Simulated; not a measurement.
# BPN (sextet): a spread of methods, bases and active spaces

What do other methods, bases and active spaces give for BPN (sextet) at this geometry, and how long do they take?

Computed with an electronic-structure code, Gaussian basis. Level: the settings change from run to run.

## 1. The geometry

The geometry is a PBE0/def2-TZVP stationary point (not a proven minimum) of the parent state, kept for this charge and spin.

3 atoms, charge 0, spin multiplicity 6.

Atoms are counted from 1 here; the program's logs count them from 0.

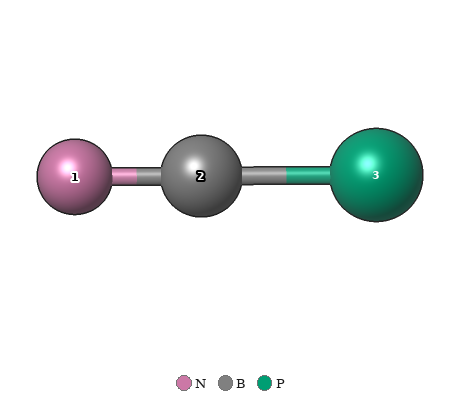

The structure; nitrogen pink, boron grey, phosphorus teal; atoms are numbered from 1 in the order of the file.

## 2. HF/cc-pVDZ

Contents of in.yaml:

```yaml
crystal:
  periodic: [false, false, false]
  atoms:
    - {symbol: N, position_ang: [0.000000, 0.000000, 1.503167]}
    - {symbol: B, position_ang: [0.000000, 0.000000, 0.169267]}
    - {symbol: P, position_ang: [0.000000, 0.000000, -1.672433]}
basis:
  gaussian: {orbitals: cc-pVDZ}
magnetization: {spin_polarized: true, initial_magnetization: 5}
hamiltonian: {xc: hf}
output: {orbitals: {seedname: orbitals}}
```

Started as:

```
> dft run in.yaml --threads 1 --pin off --events-out ev --progress --plain --max-ram 2393MiB
```

What it wrote:

```text
Functional definition: HF
  name "HF"
  cite "Fock, Z. Phys. 61, 126 (1930) doi:10.1007/BF01340294"
  parent pbe
  exchange = exact_x
  correlation = 0
461 factors; integrals over basis functions are off by at most 1.1e-3 eV
mean field evaluation 1: about -11413.9114 eV, gradient 1.3e1 eV
mean field evaluation 2: about -11414.0645 eV, gradient 1.3e1 eV
mean field evaluation 4: about -11415.6730 eV, gradient 2.9e0 eV
mean field evaluation 8: about -11415.4610 eV, gradient 1.6e0 eV
mean field evaluation 16: about -11416.9751 eV, gradient 3.3e-3 eV
mean field evaluation 32: about -11418.8529 eV, gradient 1.5e-3 eV
mean field evaluation 64: about -11417.9534 eV, gradient 6.7e0 eV
mean field evaluation 96: about -11414.0617 eV, gradient 1.3e1 eV
mean field evaluation 128: about -11417.5423 eV, gradient 3.4e-1 eV
mean field evaluation 160: about -11417.5475 eV, gradient 2.2e-3 eV
mean field evaluation 192: about -11414.7850 eV, gradient 5.4e-1 eV
mean field -11418.85294882 eV, -419.6351058925 hartree, gradient 2.3e-5 eV, S^2 8.800004; 7 other end points of the search recorded, 0 dependent functions left out
reference -11418.85294882 eV, -419.6351058925 hartree; 16, 11 occupied and 30, 35 virtual orbitals, 461 factors
Total energy: -11418.85294882 eV, -419.6351058925 hartree
```

It took 12 s on 1 thread of Intel Xeon at 2.50GHz, shared host.

From the report: ⟨S²⟩ of the determinant 8.800 (pure sextet: 8.75).

## 3. HF/cc-pVDZ

Edit in.yaml of step 2 so:

```diff
@@ -10,2 +10,3 @@
 hamiltonian: {xc: hf}
-output: {orbitals: {seedname: orbitals}}
+accuracy: high
+output: {forces: true, orbitals: {seedname: orbitals}}
```

Same command.

What it wrote, shortened:

```text
Functional definition: HF
  name "HF"
  cite "Fock, Z. Phys. 61, 126 (1930) doi:10.1007/BF01340294"
  parent pbe
[...]
906 factors; integrals over basis functions are off by at most 3.7e-9 eV
[...]
mean field -11418.85299096 eV, -419.6351074411 hartree, gradient 1.0e-8 eV, S^2 8.800004; 7 other end points of the search recorded, 0 dependent functions left out
[...]
reference -11418.85299096 eV, -419.6351074411 hartree; 16, 11 occupied and 30, 35 virtual orbitals, 906 factors
Total energy: -11418.85299096 eV, -419.6351074411 hartree
Atom 0 at     0.000000     0.000000     1.503167 Å, force    -0.000000    -0.000000     9.669443 eV/Å
Atom 1 at     0.000000     0.000000     0.169267 Å, force     0.000000     0.000000    -7.129403 eV/Å
Atom 2 at     0.000000     0.000000    -1.672433 Å, force    -0.000000    -0.000000    -2.540041 eV/Å
Dipole moment:    -0.000000     0.000000    -0.069251 e Å
```

Wall time 21 s (1 thread of Intel Xeon at 2.50GHz, shared host).

From the report: ⟨S²⟩ of the determinant 8.800 (pure sextet: 8.75).

## 4. CCSD/cc-pVDZ

Edit in.yaml of step 3 so:

```diff
@@ -9,4 +9,4 @@
 magnetization: {spin_polarized: true, initial_magnetization: 5}
-hamiltonian: {xc: hf}
-accuracy: high
-output: {forces: true, orbitals: {seedname: orbitals}}
+hamiltonian: {xc: {name: PBE0}}
+correlation: {method: ccsd, electrons: valence}
+scf: {lower_state_search: off}
```

Launched as before.

What it wrote, shortened:

```text
Functional definition: PBE0
  name "PBE0"
  cite "Adamo & Barone, J. Chem. Phys. 110, 6158 (1999) doi:10.1063/1.478522"
  cite "Perdew, Burke & Ernzerhof, Phys. Rev. Lett. 77, 3865 (1996) doi:10.1103/PhysRevLett.77.3865"
  parent pbe
[...]
461 factors; integrals over basis functions are off by at most 1.1e-3 eV
[...]
mean field -11439.10659785 eV, -420.3794137660 hartree, gradient 2.2e-6 eV, S^2 8.767769; 0 other end points of the search recorded, 0 dependent functions left out
7 core orbitals not correlated: weight in the atoms' cores, before any rotation towards them, 1.000 or more for the frozen orbitals, at most 0.000 for the correlated occupied ones
reference -11418.56404972 eV, -419.6244890463 hartree; 9, 4 occupied and 30, 35 virtual orbitals, 461 factors
second order -5.95521428 eV of doubles, -0.15516924 eV of singles
cycle   1  -6.84464534 eV  change   -7.4e-1 eV  update   6.2e-2
[...]
cycle  12  -7.12894014 eV  change    1.0e-6 eV  update   8.3e-6
Total energy: -11425.69298986 eV, -419.8864727644 hartree
Checks for a lower state left out: stability, starts, cluster_reference, orbital_swaps, neighbouring_geometries, increment
```

Run time: 6 s. Hardware: 1 thread of Intel Xeon at 2.50GHz, shared host.

From the report: ⟨S²⟩ of the determinant 8.768 (pure sextet: 8.75); correlation -7.1289 eV; T1 0.011; largest double amplitude 0.05. The orbitals are Kohn-Sham ones, so correlation energy and T1 don't compare with those on Hartree-Fock orbitals.

## 5. CCSDT(Q)/B on ROHF/STO-3G

Contents of in.yaml:

```yaml
crystal:
  periodic: [false, false, false]
  atoms:
    - {symbol: N, position_ang: [0.000000, 0.000000, 1.503167]}
    - {symbol: B, position_ang: [0.000000, 0.000000, 0.169267]}
    - {symbol: P, position_ang: [0.000000, 0.000000, -1.672433]}
basis:
  gaussian: {orbitals: STO-3G}
magnetization: {spin_polarized: false, initial_magnetization: 5}
correlation: {method: ccsdt_q_b, electrons: valence}
```

The command is unchanged.

What it wrote, shortened:

```text
Functional definition: HF
  name "HF"
  cite "Fock, Z. Phys. 61, 126 (1930) doi:10.1007/BF01340294"
  parent pbe
[...]
316 factors; integrals over basis functions are off by at most 3.5e-8 eV
[...]
mean field -11286.23297957 eV, -414.7614119156 hartree, gradient 2.3e-6 eV, S^2 8.750000; 16 other end points of the search recorded, 0 dependent functions left out
[...]
determinant -11286.23297957 eV, -414.7614119156 hartree, with singles and doubles -11287.92289665 eV, -414.8235152229 hartree
determinant -11285.15815339 eV, -414.7219127820 hartree, with singles and doubles -11287.46365700 eV, -414.8066384771 hartree
determinant -11284.55470983 eV, -414.6997366403 hartree, with singles and doubles -11286.37491246 eV, -414.7666278531 hartree
determinant -11283.22073975 eV, -414.6507141440 hartree, with singles and doubles -11286.57118990 eV, -414.7738409162 hartree
determinant -11282.95111766 eV, -414.6408057150 hartree, with singles and doubles -11286.30892208 eV, -414.7642027514 hartree
determinant -11282.83765084 eV, -414.6366358865 hartree, with singles and doubles -11285.36750111 eV, -414.7296061689 hartree
determinant -11286.23297957 eV, -414.7614119156 hartree, with singles and doubles -11287.92279480 eV, -414.8235114801 hartree
determinant -11285.15815339 eV, -414.7219127820 hartree, with singles and doubles -11287.65791351 eV, -414.8137772720 hartree
[...]
7 core orbitals not correlated: weight in the atoms' cores, before any rotation towards them, 1.000 or more for the frozen orbitals, at most 0.000 for the correlated occupied ones
reference -11286.23297957 eV, -414.7614119156 hartree; 9, 4 occupied and 3, 8 virtual orbitals, 316 factors
second order -1.00908602 eV of doubles, -0.08328192 eV of singles
cycle   1  -1.42313604 eV  change   -3.3e-1 eV  update   5.8e-2
[...]
cycle  22  -1.73532189 eV  change   -1.8e-7 eV  update   1.1e-6
perturbative correction -0.00112978 eV, -0.0000415185 hartree
Total energy: -11287.96943123 eV, -414.8252253371 hartree
```

Run time: 19 s. Hardware: 1 thread of Intel Xeon at 2.50GHz, shared host.

From the report: correlation -1.7365 eV; T1 0.017; largest double amplitude 0.09.

## 6. HF/def2-mTZVP

Contents of in.yaml:

```yaml
crystal:
  periodic: [false, false, false]
  atoms:
    - {symbol: N, position_ang: [0.000000, 0.000000, 1.503167]}
    - {symbol: B, position_ang: [0.000000, 0.000000, 0.169267]}
    - {symbol: P, position_ang: [0.000000, 0.000000, -1.672433]}
basis:
  gaussian: {orbitals: def2-mTZVP}
magnetization: {spin_polarized: true, initial_magnetization: 5}
hamiltonian: {xc: hf}
output: {orbitals: {seedname: orbitals}}
```

Same command.

What it wrote, shortened:

```text
Functional definition: HF
  name "HF"
  cite "Fock, Z. Phys. 61, 126 (1930) doi:10.1007/BF01340294"
  parent pbe
[...]
503 factors; integrals over basis functions are off by at most 1.2e-3 eV
[...]
mean field -11419.38999375 eV, -419.6548419296 hartree, gradient 2.2e-5 eV, S^2 8.803229; 7 other end points of the search recorded, 0 dependent functions left out
reference -11419.38999375 eV, -419.6548419296 hartree; 16, 11 occupied and 44, 49 virtual orbitals, 503 factors
Total energy: -11419.38999375 eV, -419.6548419296 hartree
```

It took 19 s on 1 thread of Intel Xeon at 2.50GHz, shared host.

From the report: ⟨S²⟩ of the determinant 8.803 (pure sextet: 8.75).

## 7. MP2 on ROHF/cc-pVDZ

Contents of in.yaml:

```yaml
crystal:
  periodic: [false, false, false]
  atoms:
    - {symbol: N, position_ang: [0.000000, 0.000000, 1.503167]}
    - {symbol: B, position_ang: [0.000000, 0.000000, 0.169267]}
    - {symbol: P, position_ang: [0.000000, 0.000000, -1.672433]}
basis:
  gaussian: {orbitals: cc-pVDZ}
magnetization: {spin_polarized: false, initial_magnetization: 5}
correlation: {method: mp2, electrons: outside_noble_gas}
scf: {lower_state_search: light}
output: {forces: true}
```

Same command.

What it wrote, shortened:

```text
Functional definition: HF
  name "HF"
  cite "Fock, Z. Phys. 61, 126 (1930) doi:10.1007/BF01340294"
  parent pbe
[...]
461 factors; integrals over basis functions are off by at most 1.1e-3 eV
[...]
mean field -11418.47664289 eV, -419.6212769048 hartree, gradient 6.9e-7 eV, S^2 8.750000; 16 other end points of the search recorded, 0 dependent functions left out
[...]
7 core orbitals not correlated: weight in the atoms' cores, before any rotation towards them, 1.000 or more for the frozen orbitals, at most 0.000 for the correlated occupied ones
reference -11418.47664289 eV, -419.6212769048 hartree; 9, 4 occupied and 30, 35 virtual orbitals, 461 factors
second order -5.91632074 eV of doubles, -0.20753304 eV of singles
[...]
Total energy: -11424.60049667 eV, -419.8463243803 hartree
Atom 0 at     0.000000     0.000000     1.503167 Å, force    -0.000000    -0.000000    10.201208 eV/Å
Atom 1 at     0.000000     0.000000     0.169267 Å, force     0.000000     0.000000    -7.608471 eV/Å
Atom 2 at     0.000000     0.000000    -1.672433 Å, force    -0.000000    -0.000000    -2.592736 eV/Å
Dipole moment:     0.000000     0.000000    -0.078610 e Å
```

Wall time 34 s (1 thread of Intel Xeon at 2.50GHz, shared host).

## 8. NEVPT2(9,8)/6-31G

Contents of in.yaml:

```yaml
crystal:
  periodic: [false, false, false]
  atoms:
    - {symbol: N, position_ang: [0.000000, 0.000000, 1.503167]}
    - {symbol: B, position_ang: [0.000000, 0.000000, 0.169267]}
    - {symbol: P, position_ang: [0.000000, 0.000000, -1.672433]}
basis:
  gaussian: {orbitals: 6-31G}
magnetization: {spin_polarized: false, initial_magnetization: 5}
correlation: {method: sc_nevpt2, electrons: all, active_space: {window: {electrons: 9, orbitals: 8}, states: [{multiplicity: 6, weights: [1, 1, 1]}], root: 2}}
output: {forces: true}
```

Launched as before.

What it wrote, shortened:

```text
Functional definition: HF
  name "HF"
  cite "Fock, Z. Phys. 61, 126 (1930) doi:10.1007/BF01340294"
  parent pbe
[...]
654 factors; integrals over basis functions are off by at most 6.2e-8 eV
[...]
mean field -11416.46377129 eV, -419.5473052379 hartree, gradient 1.9e-6 eV, S^2 8.750000; 20 other end points of the search recorded, 0 dependent functions left out
reference -11416.46377129 eV, -419.5473052379 hartree; 16, 11 occupied and 15, 20 virtual orbitals, 654 factors
state -11416.50167101 eV, -419.5486980269 hartree
state -11416.50167101 eV, -419.5486980269 hartree
state -11416.08415245 eV, -419.5333545029 hartree
state -11416.50167101 eV, -419.5486980269 hartree; corrected -11419.41148535 eV, -419.6556317314 hartree
state -11416.50167101 eV, -419.5486980269 hartree; corrected -11419.41148535 eV, -419.6556317313 hartree
state -11416.08415245 eV, -419.5333545029 hartree; corrected -11419.31598804 eV, -419.6521222700 hartree
[...]
Total energy: -11419.31598804 eV, -419.6521222700 hartree
Atom 0 at     0.000000     0.000000     1.503167 Å, force     0.000000     0.000000     7.260544 eV/Å
Atom 1 at     0.000000     0.000000     0.169267 Å, force     0.000000    -0.000000    -4.321914 eV/Å
Atom 2 at     0.000000     0.000000    -1.672433 Å, force    -0.000000     0.000000    -2.938629 eV/Å
Dipole moment:    -0.000000     0.000000     0.169933 e Å
```

Run time: 22 s. Hardware: 1 thread of Intel Xeon at 2.50GHz, shared host.

From the report: 60 determinants; active occupations 1.99, 1.67, 1.16, 1.16, 1.00, 1.00, 0.51, 0.51.

## 9. CCSDT(Q)/STO-3G

Contents of in.yaml:

```yaml
crystal:
  periodic: [false, false, false]
  atoms:
    - {symbol: N, position_ang: [0.000000, 0.000000, 1.503167]}
    - {symbol: B, position_ang: [0.000000, 0.000000, 0.169267]}
    - {symbol: P, position_ang: [0.000000, 0.000000, -1.672433]}
basis:
  gaussian: {orbitals: STO-3G, point_charges: [{charge: 1.00, position_ang: [4.632, 0.838, 0.941]}]}
magnetization: {spin_polarized: false, initial_magnetization: 5}
hamiltonian: {xc: {name: B3LYP}}
correlation: {method: ccsdt_q, electrons: outside_noble_gas}
accuracy: high
output: {forces: true}
```

Same command.

What it wrote, shortened:

```text
Functional definition: B3LYP
  name "B3LYP"
  cite "Stephens, Devlin, Chabalowski & Frisch, J. Phys. Chem. 98, 11623 (1994) doi:10.1021/j100096a001"
  cite "Becke, Phys. Rev. A 38, 3098 (1988) doi:10.1103/PhysRevA.38.3098"
  cite "Lee, Yang & Parr, Phys. Rev. B 37, 785 (1988) doi:10.1103/PhysRevB.37.785"
  cite "Vosko, Wilk & Nusair, Can. J. Phys. 58, 1200 (1980) doi:10.1139/p80-159"
[...]
322 factors; integrals over basis functions are off by at most 2.1e-8 eV
[...]
mean field -11310.66538520 eV, -415.6592862617 hartree, gradient 2.8e-8 eV, S^2 8.750000; 8 other end points of the search recorded, 0 dependent functions left out
[...]
7 core orbitals not correlated: weight in the atoms' cores, before any rotation towards them, 0.999 or more for the frozen orbitals, at most 0.000 for the correlated occupied ones
reference -11286.01134383 eV, -414.7532669525 hartree; 9, 4 occupied and 3, 8 virtual orbitals, 322 factors
second order -1.13008542 eV of doubles, -0.19281356 eV of singles
cycle   1  -1.63915426 eV  change   -3.2e-1 eV  update   5.4e-2
[...]
cycle  67  -1.92259688 eV  change   7.9e-10 eV  update  8.3e-10
perturbative correction -0.00125171 eV, -0.0000459995 hartree
[...]
Total energy: -11287.93519242 eV, -414.8239670841 hartree
Atom 0 at     0.000000     0.000000     1.503167 Å, force    -0.055691    -0.010075    14.394419 eV/Å
Atom 1 at     0.000000     0.000000     0.169267 Å, force     0.210673     0.038114   -11.784356 eV/Å
Atom 2 at     0.000000     0.000000    -1.672433 Å, force    -0.141099    -0.025527    -2.647813 eV/Å
Dipole moment:    -0.060284    -0.010906    -0.294137 e Å
```

It took 58 s on 1 thread of Intel Xeon at 2.50GHz, shared host.

From the report: correlation -1.9238 eV; T1 0.019; largest double amplitude 0.10. The orbitals are Kohn-Sham ones, so correlation energy and T1 don't compare with those on Hartree-Fock orbitals.

## 10. CISD/cc-pVDZ

Contents of in.yaml:

```yaml
crystal:
  periodic: [false, false, false]
  atoms:
    - {symbol: N, position_ang: [0.000000, 0.000000, 1.503167]}
    - {symbol: B, position_ang: [0.000000, 0.000000, 0.169267]}
    - {symbol: P, position_ang: [0.000000, 0.000000, -1.672433]}
basis:
  gaussian: {orbitals: cc-pVDZ}
magnetization: {spin_polarized: false, initial_magnetization: 5}
hamiltonian: {pseudopotentials: {relativity: scalar}}
correlation: {active_space: {ras: {orbitals: [4, 5, 30], electrons: 13, max_holes: 2, max_particles: 2}, fixed_orbitals: true}}
accuracy: high
output: {forces: true}
```

Same command.

What it wrote, shortened:

```text
Functional definition: HF
  name "HF"
  cite "Fock, Z. Phys. 61, 126 (1930) doi:10.1007/BF01340294"
  parent pbe
[...]
907 factors; integrals over basis functions are off by at most 3.7e-9 eV
[...]
mean field -11439.25091166 eV, -420.3847172009 hartree, gradient 6.9e-9 eV, S^2 8.750000; 19 other end points of the search recorded, 0 dependent functions left out
reference -11439.25091166 eV, -420.3847172009 hartree; 16, 11 occupied and 30, 35 virtual orbitals, 907 factors
state -11445.97635259 eV, -420.6318725963 hartree
[...]
Total energy: -11445.97635259 eV, -420.6318725963 hartree
Relativity: scalar
Atom 0 at     0.000000     0.000000     1.503167 Å, force     0.000000     0.000000    10.179046 eV/Å
Atom 1 at     0.000000     0.000000     0.169267 Å, force    -0.000000     0.000000    -7.514372 eV/Å
Atom 2 at     0.000000     0.000000    -1.672433 Å, force     0.000000    -0.000000    -2.664675 eV/Å
Dipole moment:    -0.000000     0.000000    -0.083932 e Å
```

It took 2 min on 1 thread of Intel Xeon at 2.50GHz, shared host.

From the report: 182,269 determinants.

## 11. All runs side by side

Where basis and cores are those of an earlier UCCSDT(Q)/cc-pVDZ run (-11425.9904 eV), and the state is the same kind, the miss against it is given.

```tsv
level	correlated	functions	energy (eV)	from UCCSDT(Q) (meV)	time
HF/cc-pVDZ		46	-11418.8529	7137.4	12 s
HF/cc-pVDZ		46	-11418.8530	7137.4	21 s
CCSD/cc-pVDZ (on PBE0 orbitals)	valence	46	-11425.6930	297.4	6 s
CCSDT(Q)/B on ROHF/STO-3G	valence	19	-11287.9694		19 s
HF/def2-mTZVP		60	-11419.3900		19 s
MP2 on ROHF/cc-pVDZ	outside noble gas	46	-11424.6005	1389.9	34 s
NEVPT2(9,8)/6-31G (root 2 of an average)	all	31	-11419.3160		22 s
CCSDT(Q)/STO-3G (beside a point charge, on B3LYP orbitals)	outside noble gas	19	-11287.9352		58 s
CISD/cc-pVDZ (relativity set)	outside noble gas	46	-11445.9764		2 min
```

## 12. What came out

| quantity | value |
| --- | --- |
| runs | 9 |
| quickest | CCSD/cc-pVDZ (on PBE0 orbitals), 6 s |
| slowest | CISD/cc-pVDZ (relativity set), 2 min |
| nearest to UCCSDT(Q) | CCSD/cc-pVDZ (on PBE0 orbitals) (+297.4 meV) |

In words: Total energies in different bases or with other cores can't be set against each other. CISD/cc-pVDZ (relativity set) took 20 times as long as CCSD/cc-pVDZ (on PBE0 orbitals). Among the comparable runs the misses span +297 to +7137 meV.
